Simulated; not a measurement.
Geometry relaxation, with input and output: C₁₂S (part 1 of 2)

The run: geometry relaxation of C₁₂S (slab, 13 atoms in the cell). Method and program: DFT PBE, scalar-relativistic, plane waves, PAW, PAW set soft_1, no spin polarisation.

The structure derives from a Materials Project entry. The input holds or restrains some coordinates. Forces given for the steps count only the free coordinates. Figures and captions count atoms from 1; the log counts them from 0 in places.

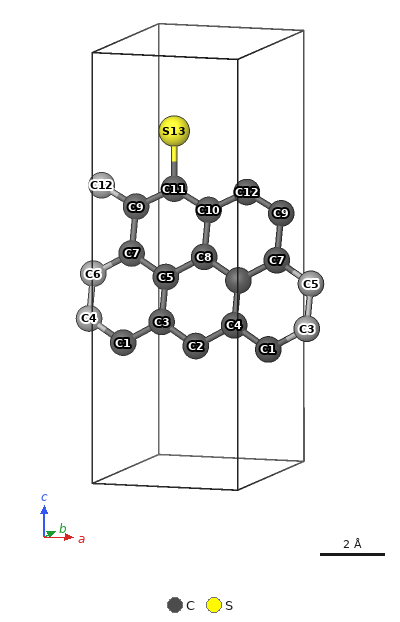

**Figure 1.** The structure as given in the input (ball-and-stick view of the cell of the calculation, with the vacuum cut short, seen slightly off an axis; neighbours outside the cell are drawn fainter; atoms are numbered from 1 in the order of the input). An atom can appear more than once, as a periodic image. Near neighbours in the periodic cell (some may lie outside the picture): C has 2 C at 1.38 to 1.42 Å; C has 3 C at 1.38 to 1.49 Å; C has 2 C at 1.38 Å and 1 S at 1.82 Å; S has 1 C at 1.82 Å.

### Input
```yaml
crystal:
  lattice:
    - [4.9326910638, 0.0, 0.0]
    - [-1.2331727659, 8.7858796652, 0.0]
    - [0.0, 0.0, 20.2907138818]
  atoms:
    - { symbol: C, position: [0.0197005045, 0.0788020181, 0.197134513] }
    - { symbol: C, position: [0.5197005045, 0.0788020181, 0.197134513] }
    - { symbol: C, position: [0.2746256306, 0.0985025226, 0.2311704222] }
    - { symbol: C, position: [0.7746256306, 0.0985025226, 0.2311704222] }
    - { symbol: C, position: [0.2844758829, 0.1379035317, 0.2992422405] }
    - { symbol: C, position: [0.7844758829, 0.1379035317, 0.2992422405] }
    - { symbol: C, position: [0.0392966979, 0.1571967124, 0.3324023561] }
    - { symbol: C, position: [0.5392966979, 0.1571967124, 0.3324023561] }
    - { symbol: C, position: [0.0496769462, 0.1987212371, 0.4035397332] }
    - { symbol: C, position: [0.5496769462, 0.1987212371, 0.4035397332] }
    - { symbol: C, position: [0.3040736101, 0.2163107364, 0.4332382751] }
    - { symbol: C, position: [0.8040736101, 0.2163107364, 0.4332382751] }
    - { symbol: S, position: [0.3040736101, 0.2163107364, 0.5229344785] }
basis:
  ecutwfc: 420
kpoints:
  mp_grid: { grid: [6, 3, 1] }
hamiltonian:
  xc: pbe
  pseudopotentials: { kind: paw, paw: { folder: soft_1 } }
scf:
  occupations: { method: gaussian, width: 0.1 }
output:
  forces: true
  eigenvalues: true
relax:
  adjacent_minimum: "off"
  f_tol: 0.025
  max_steps: 16
  constraints:
    - { sites: [0, 1, 2, 3, 4, 5, 6, 7, 8, 9, 10, 11] }
    - { sites: [12], fix: xy }
efield:
  axis: 3
  dipole_correction: true
  ramp_width: 0.04
```

Launched with:
```bash
dft run input.yaml --threads 4 --pin off --max-ram 12288MiB --backend cpu --events-out ev --progress --plain --runs-dir out
```

### The program's output
```
Engine: dft, aarch64-unknown-linux-gnu
Pseudopotentials: kind: paw
Pseudopotential: C, paw, valence charge 4, recommended cutoff 420 eV (normal), [file]
Pseudopotential: S, paw, valence charge 6, recommended cutoff 420 eV (normal), [file]
Functional definition: PBE
  parameter kappa = 0.804
  parameter beta = 0.06672455060314922
  exchange = pbe_x(kappa = kappa, mu = beta*pi^2/3)
  correlation = pbe_c(beta = beta)
Crystal: 13 atoms, lattice volume = 879.360 Å³
Basis set: ecut = 420 eV, 17169 PW (Γ), exchange–correlation on 72×120×288 points (8 copies of the dense FFT grid, shifted against one another)
Bands: 40, of which v1, the nominal top of the filled ones, is band 27 counted from 1 (26 counted from 0)
Symmetry: 1 space group operations
Space group: P1 (ITA 1), of the structure as read, at distance tolerance 9.6e-5 Å
k-points: 10 of 18 (time reversal used)
Non-local potential: C, projectors of the file, l = 0: 2, l = 1: 2, l = 2: 1
Non-local potential: S, projectors of the file, l = 0: 2, l = 1: 2, l = 2: 1
PAW form: soft (Blöchl's): semilocal exchange-correlation on the pseudo side does not see the compensation charge
PAW one-centre angular grid: C, 110 points (default); XC on 64 Gauss nodes
PAW one-centre angular grid: S, 110 points (default); XC on 64 Gauss nodes
Initial density: superposition of atomic densities (neutral atoms: chi_scale 0, normalization atom)
Initial wavefunctions: pseudopotential atomic-orbital guess
Functional: x = pbe(κ = 0.804, μ = 0.2195149727645171), c = pbe(β = 0.06672455060314922)
SCF iter   1: F=—  HF=-3910.938896 eV  |F-HF|=—  |Δ(HF+E_count)|=         —  Δρ=5.68e-2  dr2=7.04e1  ethr=3.10e-3  p=0.000 e·Å  D=2.96e-8 V/Å  ΔV_dip=-0.00 eV  dr2_dipole=1.42e1  V_vac-E_F(+/−)=8.02/8.02 eV  ⟨swp⟩=9.8  Hψ=2379  notcnv=0  defer=23
efield: sawtooth ramp at fractional position 0.8400 (placed from the atoms, in the widest stretch of the axis that holds none; the zero of the levels goes with the place), width 0.0400; the density the first Hamiltonian is built on has a dipole p = 0.000 e·Å; the dipole correction subtracts the counter field D = 2.96e-8 V/Å, which shifts the + side's vacuum level by -0.00 eV against the − side's; the planar-averaged density in the ramp window peaks in size at 2.3e-7 e/Å³
preconditioner: auto → Resta (q_TF=auto, 1.714 Å⁻¹)  ε∞=1.5  [insulator: Δε(μ)=0.756 eV  Ē_g=12.696 eV  σ=0.100 eV  W_gap=1.00  n_scr=84 (ndim 8)  ℏωp=8.8 eV  f_vac=0.745  D(μ)=0.00/eV (n_scr^D=0)  ε∞_Penn≈1.5  vacuum switching on, ρ_ref=1.2e-2 e/Å³]
SCF iter   2: F=—  HF=-4061.592279 eV  |F-HF|=—  |Δ(HF+E_count)|=    1.51e2  Δρ=1.39e-1  dr2=2.94e3  ethr=3.10e-3  p=5.248 e·Å  D=1.08e0 V/Å  ΔV_dip=-21.91 eV  dr2_dipole=1.98e3  V_vac-E_F(+/−)=-3.75/18.16 eV  ⟨swp⟩=25.0  Hψ=8013  notcnv=0  defer=62  recentre
preconditioner: auto → LDOS  [metal: Δε(μ)=0.080 eV  Ē_g=9.948 eV  σ=0.100 eV  W_gap=0.37  n_scr=84 (ndim 8)  ℏωp=8.9 eV  f_vac=0.760  D(μ)=9.04/eV (n_scr^D=28)  β→1.0]
SCF iter   3: F=—  HF=-3906.758934 eV  |F-HF|=—  |Δ(HF+E_count)|=    1.55e2  Δρ=4.15e-2  dr2=3.37e1  ethr=3.10e-3  p=0.086 e·Å  D=1.76e-2 V/Å  ΔV_dip=-0.36 eV  dr2_dipole=6.89e0  V_vac-E_F(+/−)=7.67/8.03 eV  ⟨swp⟩=13.6  Hψ=4177  notcnv=0  defer=49
SCF iter   4: F=—  HF=-3905.140414 eV  |F-HF|=—  |Δ(HF+E_count)|=    1.62e0  Δρ=4.19e-2  dr2=6.44e1  ethr=3.10e-3  p=0.352 e·Å  D=7.25e-2 V/Å  ΔV_dip=-1.47 eV  dr2_dipole=1.84e1  V_vac-E_F(+/−)=6.25/7.72 eV  ⟨swp⟩=5.9  Hψ=876  notcnv=0  defer=61
SCF iter   5: F=—  HF=-3903.330813 eV  |F-HF|=—  |Δ(HF+E_count)|=    1.81e0  Δρ=1.96e-2  dr2=8.00e0  ethr=3.10e-3  p=0.980 e·Å  D=2.02e-1 V/Å  ΔV_dip=-4.09 eV  dr2_dipole=3.08e0  V_vac-E_F(+/−)=3.09/7.15 eV  ⟨swp⟩=7.0  Hψ=1079  notcnv=0  defer=56
SCF iter   6: F=—  HF=-3903.431065 eV  |F-HF|=—  |Δ(HF+E_count)|=   1.00e-1  Δρ=2.06e-2  dr2=1.39e1  ethr=3.10e-3  p=1.362 e·Å  D=2.80e-1 V/Å  ΔV_dip=-5.69 eV  dr2_dipole=1.49e0  V_vac-E_F(+/−)=0.52/6.16 eV  ⟨swp⟩=8.2  Hψ=1470  notcnv=0  defer=45
SCF iter   7: F=—  HF=-3902.614363 eV  |F-HF|=—  |Δ(HF+E_count)|=   8.17e-1  Δρ=8.43e-3  dr2=1.95e0  ethr=3.10e-3  p=0.974 e·Å  D=2.00e-1 V/Å  ΔV_dip=-4.07 eV  dr2_dipole=9.55e-1  V_vac-E_F(+/−)=2.28/6.32 eV  ⟨swp⟩=7.5  Hψ=1087  notcnv=0  defer=53
SCF iter   8: F=—  HF=-3902.412390 eV  |F-HF|=—  |Δ(HF+E_count)|=   2.02e-1  Δρ=7.22e-3  dr2=1.44e0  ethr=3.10e-3  p=0.704 e·Å  D=1.45e-1 V/Å  ΔV_dip=-2.94 eV  dr2_dipole=7.17e-1  V_vac-E_F(+/−)=3.31/6.23 eV  ⟨swp⟩=5.9  Hψ=735  notcnv=0  defer=54
SCF iter   9: F=—  HF=-3902.234174 eV  |F-HF|=—  |Δ(HF+E_count)|=   1.78e-1  Δρ=5.55e-3  dr2=9.50e-1  ethr=2.67e-3  p=0.258 e·Å  D=5.30e-2 V/Å  ΔV_dip=-1.08 eV  dr2_dipole=3.18e-1  V_vac-E_F(+/−)=5.06/6.13 eV  ⟨swp⟩=7.2  Hψ=782  notcnv=0  defer=49
SCF iter  10: F=—  HF=-3902.191968 eV  |F-HF|=—  |Δ(HF+E_count)|=   4.22e-2  Δρ=4.27e-3  dr2=4.87e-1  ethr=1.76e-3  p=0.044 e·Å  D=9.07e-3 V/Å  ΔV_dip=-0.18 eV  dr2_dipole=1.02e-1  V_vac-E_F(+/−)=5.89/6.08 eV  ⟨swp⟩=4.1  Hψ=489  notcnv=0  defer=51
SCF iter  11: F=—  HF=-3902.176650 eV  |F-HF|=—  |Δ(HF+E_count)|=   1.53e-2  Δρ=2.24e-3  dr2=1.12e-1  ethr=9.01e-4  p=-0.035 e·Å  D=-7.11e-3 V/Å  ΔV_dip=0.14 eV  dr2_dipole=3.38e-3  V_vac-E_F(+/−)=6.18/6.03 eV  ⟨swp⟩=3.3  Hψ=439  notcnv=0  defer=50
SCF iter  12: F=—  HF=-3902.168506 eV  |F-HF|=—  |Δ(HF+E_count)|=   8.14e-3  Δρ=1.52e-3  dr2=3.76e-2  ethr=2.07e-4  p=-0.024 e·Å  D=-4.89e-3 V/Å  ΔV_dip=0.10 eV  dr2_dipole=9.38e-4  V_vac-E_F(+/−)=6.16/6.06 eV  ⟨swp⟩=1.9  Hψ=458  notcnv=0  defer=50
SCF iter  13: F=—  HF=-3902.164114 eV  |F-HF|=—  |Δ(HF+E_count)|=   4.39e-3  Δρ=4.88e-4  dr2=3.96e-3  ethr=6.96e-5  p=-0.008 e·Å  D=-1.57e-3 V/Å  ΔV_dip=0.03 eV  dr2_dipole=2.87e-4  V_vac-E_F(+/−)=6.13/6.10 eV  ⟨swp⟩=2.0  Hψ=396  notcnv=0  defer=50
SCF iter  14: F=—  HF=-3902.163779 eV  |F-HF|=—  |Δ(HF+E_count)|=   3.35e-4  Δρ=1.74e-4  dr2=3.85e-4  ethr=7.34e-6  p=0.002 e·Å  D=4.66e-4 V/Å  ΔV_dip=-0.01 eV  dr2_dipole=4.35e-5  V_vac-E_F(+/−)=6.12/6.13 eV  ⟨swp⟩=2.2  Hψ=555  notcnv=0  defer=50
SCF iter  15: F=—  HF=-3902.163805 eV  |F-HF|=—  |Δ(HF+E_count)|=   2.60e-5  Δρ=1.23e-4  dr2=2.90e-4  ethr=7.12e-7  p=0.004 e·Å  D=7.89e-4 V/Å  ΔV_dip=-0.02 eV  dr2_dipole=6.05e-5  V_vac-E_F(+/−)=6.12/6.13 eV  ⟨swp⟩=2.6  Hψ=584  notcnv=0  defer=50
SCF iter  16: F=-3902.163799 eV  HF=-3902.163801 eV  |F-HF|=2.83e-6  |Δ(HF+E_count)|=   3.26e-6  Δρ=3.39e-5  dr2=1.09e-5  ethr=2.89e-8  p=0.005 e·Å  D=9.26e-4 V/Å  ΔV_dip=-0.02 eV  dr2_dipole=5.78e-7  V_vac-E_F(+/−)=6.12/6.14 eV  ⟨swp⟩=28.5  Hψ=3923  notcnv=0
SCF 1 converged in 16 iterations: F = -3902.163799 eV  dr2 = 1.09e-5
  greatest PAW one-centre occupation: 0.870 electrons in one spin orbital (limit 2), on the S atom at site 12 (counted from 0), in its partial waves of l = 0
relax step   1: F+E_penalty+E_count = -3902.16379861 eV  Δ(F+E_penalty+E_count) = +0.000e0 eV  max|allowed force component| = 2.242e0 eV/Å  Δτ_max = 0.0000 Å  (16 SCF iters, dr2 threshold 1.56e-5 eV, accepted)
Initial density: handed on by an earlier stage of this run
Initial wavefunctions: those handed on with the density
iter 1 solved again at ethr=4.88e-5 eV; its pass at ethr=3.10e-3 eV (dr2=2.64e-2 eV) is discarded
SCF iter   1: F=—  HF=-3902.263197 eV  |F-HF|=—  |Δ(HF+E_count)|=         —  Δρ=1.41e-3  dr2=2.70e-2  ethr=4.88e-5  p=0.005 e·Å  D=9.26e-4 V/Å  ΔV_dip=-0.02 eV  dr2_dipole=6.41e-3  V_vac-E_F(+/−)=6.11/6.13 eV  ⟨swp⟩=2.3  Hψ=1361  notcnv=0  defer=62
efield: sawtooth ramp at fractional position 0.8400 (handed on by an earlier solve), width 0.0400; the density the first Hamiltonian is built on has a dipole p = 0.005 e·Å; the dipole correction subtracts the counter field D = 9.26e-4 V/Å, which shifts the + side's vacuum level by -0.02 eV against the − side's; the planar-averaged density in the ramp window peaks in size at 4.1e-7 e/Å³
preconditioner: auto → LDOS  [insulator: Δε(μ)=0.115 eV  Ē_g=12.227 eV  σ=0.100 eV  W_gap=0.56  n_scr=84 (ndim 8)  ℏωp=9.2 eV  f_vac=0.769  D(μ)=9.79/eV (n_scr^D=34)  ε∞_Penn≈1.6  β→1.0]
SCF iter   2: F=—  HF=-3902.261773 eV  |F-HF|=—  |Δ(HF+E_count)|=   1.42e-3  Δρ=9.50e-4  dr2=2.16e-2  ethr=4.88e-5  p=0.017 e·Å  D=3.51e-3 V/Å  ΔV_dip=-0.07 eV  dr2_dipole=3.99e-3  V_vac-E_F(+/−)=6.06/6.13 eV  ⟨swp⟩=2.7  Hψ=577  notcnv=0  defer=62
SCF iter   3: F=—  HF=-3902.259580 eV  |F-HF|=—  |Δ(HF+E_count)|=   2.19e-3  Δρ=2.36e-4  dr2=2.29e-3  ethr=3.99e-5  p=0.015 e·Å  D=2.99e-3 V/Å  ΔV_dip=-0.06 eV  dr2_dipole=7.00e-4  V_vac-E_F(+/−)=6.08/6.14 eV  ⟨swp⟩=2.3  Hψ=504  notcnv=0  defer=62
SCF iter   4: F=—  HF=-3902.259583 eV  |F-HF|=—  |Δ(HF+E_count)|=   3.13e-6  Δρ=9.81e-5  dr2=1.97e-4  ethr=4.24e-6  p=0.017 e·Å  D=3.54e-3 V/Å  ΔV_dip=-0.07 eV  dr2_dipole=4.79e-5  V_vac-E_F(+/−)=6.07/6.14 eV  ⟨swp⟩=1.5  Hψ=348  notcnv=0  defer=62
SCF iter   5: F=-3902.259554 eV  HF=-3902.259582 eV  |F-HF|=2.88e-5  |Δ(HF+E_count)|=   6.98e-7  Δρ=4.11e-5  dr2=3.88e-5  ethr=1.85e-7  p=0.018 e·Å  D=3.68e-3 V/Å  ΔV_dip=-0.07 eV  dr2_dipole=4.96e-8  V_vac-E_F(+/−)=6.06/6.14 eV  ⟨swp⟩=14.6  Hψ=2625  notcnv=0
SCF 2 converged in 5 iterations: F = -3902.259554 eV  dr2 = 3.88e-5
relax step   2: F+E_penalty+E_count = -3902.25955352 eV  Δ(F+E_penalty+E_count) = -9.575e-2 eV  max|allowed force component| = 1.287e0 eV/Å  Δτ_max = 0.0536 Å  (5 SCF iters, dr2 threshold 1.00e-4 eV, accepted)
SCF iter   1: F=—  HF=-3902.302085 eV  |F-HF|=—  |Δ(HF+E_count)|=         —  Δρ=1.88e-3  dr2=4.89e-2  ethr=7.46e-4  p=0.018 e·Å  D=3.68e-3 V/Å  ΔV_dip=-0.07 eV  dr2_dipole=1.17e-2  V_vac-E_F(+/−)=6.05/6.13 eV  ⟨swp⟩=3.5  Hψ=1075  notcnv=0  defer=65
efield: sawtooth ramp at fractional position 0.8400 (handed on by an earlier solve), width 0.0400; the density the first Hamiltonian is built on has a dipole p = 0.018 e·Å; the dipole correction subtracts the counter field D = 3.68e-3 V/Å, which shifts the + side's vacuum level by -0.07 eV against the − side's; the planar-averaged density in the ramp window peaks in size at 3.6e-7 e/Å³
preconditioner: auto → LDOS  [insulator: Δε(μ)=0.106 eV  Ē_g=12.281 eV  σ=0.100 eV  W_gap=0.52  n_scr=84 (ndim 8)  ℏωp=9.2 eV  f_vac=0.770  D(μ)=9.57/eV (n_scr^D=30)  ε∞_Penn≈1.6  β→1.0]
SCF iter   2: F=—  HF=-3902.298279 eV  |F-HF|=—  |Δ(HF+E_count)|=   3.81e-3  Δρ=1.21e-3  dr2=3.88e-2  ethr=9.05e-5  p=0.034 e·Å  D=7.08e-3 V/Å  ΔV_dip=-0.14 eV  dr2_dipole=7.93e-3  V_vac-E_F(+/−)=5.99/6.13 eV  ⟨swp⟩=2.1  Hψ=723  notcnv=0  defer=67
SCF iter   3: F=—  HF=-3902.294635 eV  |F-HF|=—  |Δ(HF+E_count)|=   3.64e-3  Δρ=3.43e-4  dr2=4.52e-3  ethr=7.19e-5  p=0.031 e·Å  D=6.46e-3 V/Å  ΔV_dip=-0.13 eV  dr2_dipole=1.30e-3  V_vac-E_F(+/−)=6.00/6.13 eV  ⟨swp⟩=2.3  Hψ=545  notcnv=0  defer=67
SCF iter   4: F=—  HF=-3902.294553 eV  |F-HF|=—  |Δ(HF+E_count)|=   8.25e-5  Δρ=1.56e-4  dr2=6.07e-4  ethr=8.36e-6  p=0.035 e·Å  D=7.24e-3 V/Å  ΔV_dip=-0.15 eV  dr2_dipole=1.55e-4  V_vac-E_F(+/−)=5.99/6.13 eV  ⟨swp⟩=1.6  Hψ=343  notcnv=0  defer=67
SCF iter   5: F=—  HF=-3902.294540 eV  |F-HF|=—  |Δ(HF+E_count)|=   1.27e-5  Δρ=6.74e-5  dr2=1.04e-4  ethr=1.12e-6  p=0.036 e·Å  D=7.44e-3 V/Å  ΔV_dip=-0.15 eV  dr2_dipole=2.33e-7  V_vac-E_F(+/−)=5.98/6.13 eV  ⟨swp⟩=2.0  Hψ=450  notcnv=0  defer=67
SCF iter   6: F=-3902.294529 eV  HF=-3902.294539 eV  |F-HF|=9.75e-6  |Δ(HF+E_count)|=   1.08e-6  Δρ=2.80e-5  dr2=1.74e-5  ethr=1.85e-7  p=0.036 e·Å  D=7.44e-3 V/Å  ΔV_dip=-0.15 eV  dr2_dipole=6.76e-7  V_vac-E_F(+/−)=5.98/6.13 eV  ⟨swp⟩=14.4  Hψ=2353  notcnv=0
SCF 3 converged in 6 iterations: F = -3902.294529 eV  dr2 = 1.74e-5
relax step   3: F+E_penalty+E_count = -3902.29452903 eV  Δ(F+E_penalty+E_count) = -3.498e-2 eV  max|allowed force component| = 3.052e-1 eV/Å  Δτ_max = 0.0655 Å  (6 SCF iters, dr2 threshold 1.00e-4 eV, accepted)
SCF iter   1: F=—  HF=-3902.296383 eV  |F-HF|=—  |Δ(HF+E_count)|=         —  Δρ=3.46e-4  dr2=1.62e-3  ethr=2.68e-5  p=0.036 e·Å  D=7.44e-3 V/Å  ΔV_dip=-0.15 eV  dr2_dipole=3.79e-4  V_vac-E_F(+/−)=5.99/6.14 eV  ⟨swp⟩=3.0  Hψ=849  notcnv=0  defer=37
efield: sawtooth ramp at fractional position 0.8400 (handed on by an earlier solve), width 0.0400; the density the first Hamiltonian is built on has a dipole p = 0.036 e·Å; the dipole correction subtracts the counter field D = 7.44e-3 V/Å, which shifts the + side's vacuum level by -0.15 eV against the − side's; the planar-averaged density in the ramp window peaks in size at 4.2e-7 e/Å³
preconditioner: auto → LDOS  [insulator: Δε(μ)=0.116 eV  Ē_g=12.245 eV  σ=0.100 eV  W_gap=0.55  n_scr=84 (ndim 8)  ℏωp=9.2 eV  f_vac=0.770  D(μ)=9.22/eV (n_scr^D=28)  ε∞_Penn≈1.6  β→1.0]
SCF iter   2: F=—  HF=-3902.296309 eV  |F-HF|=—  |Δ(HF+E_count)|=   7.39e-5  Δρ=2.27e-4  dr2=1.20e-3  ethr=3.00e-6  p=0.033 e·Å  D=6.75e-3 V/Å  ΔV_dip=-0.14 eV  dr2_dipole=2.02e-4  V_vac-E_F(+/−)=6.00/6.14 eV  ⟨swp⟩=2.1  Hψ=684  notcnv=0  defer=43
SCF iter   3: F=—  HF=-3902.296195 eV  |F-HF|=—  |Δ(HF+E_count)|=   1.14e-4  Δρ=6.04e-5  dr2=9.85e-5  ethr=2.22e-6  p=0.034 e·Å  D=6.90e-3 V/Å  ΔV_dip=-0.14 eV  dr2_dipole=2.70e-5  V_vac-E_F(+/−)=6.00/6.14 eV  ⟨swp⟩=2.2  Hψ=504  notcnv=0  defer=43
SCF iter   4: F=—  HF=-3902.296207 eV  |F-HF|=—  |Δ(HF+E_count)|=   1.20e-5  Δρ=2.50e-5  dr2=1.59e-5  ethr=1.82e-7  p=0.033 e·Å  D=6.79e-3 V/Å  ΔV_dip=-0.14 eV  dr2_dipole=4.79e-6  V_vac-E_F(+/−)=6.00/6.14 eV  ⟨swp⟩=1.7  Hψ=391  notcnv=0  defer=43
SCF iter   5: F=-3902.296209 eV  HF=-3902.296209 eV  |F-HF|=3.38e-7  |Δ(HF+E_count)|=   1.97e-6  Δρ=8.10e-6  dr2=9.51e-7  ethr=1.08e-8  p=0.033 e·Å  D=6.75e-3 V/Å  ΔV_dip=-0.14 eV  dr2_dipole=1.51e-10  V_vac-E_F(+/−)=6.00/6.14 eV  ⟨swp⟩=13.7  Hψ=2191  notcnv=0
SCF 4 converged in 5 iterations: F = -3902.296209 eV  dr2 = 9.51e-7
relax step   4: F+E_penalty+E_count = -3902.29620935 eV  Δ(F+E_penalty+E_count) = -1.680e-3 eV  max|allowed force component| = 6.793e-3 eV/Å  Δτ_max = 0.0113 Å  (5 SCF iters, dr2 threshold 5.82e-6 eV, accepted)
iter 1 solved again at ethr=1.78e-9 eV; its pass at ethr=3.10e-3 eV (dr2=9.63e-7 eV) is discarded
```

The PBE relaxation behind this (13 atoms in its input) took 58 s (wall time) on 4 threads of Arm Neoverse V1, with a peak memory of 1.2 GiB. The host was shared with other jobs. The program was a development build.
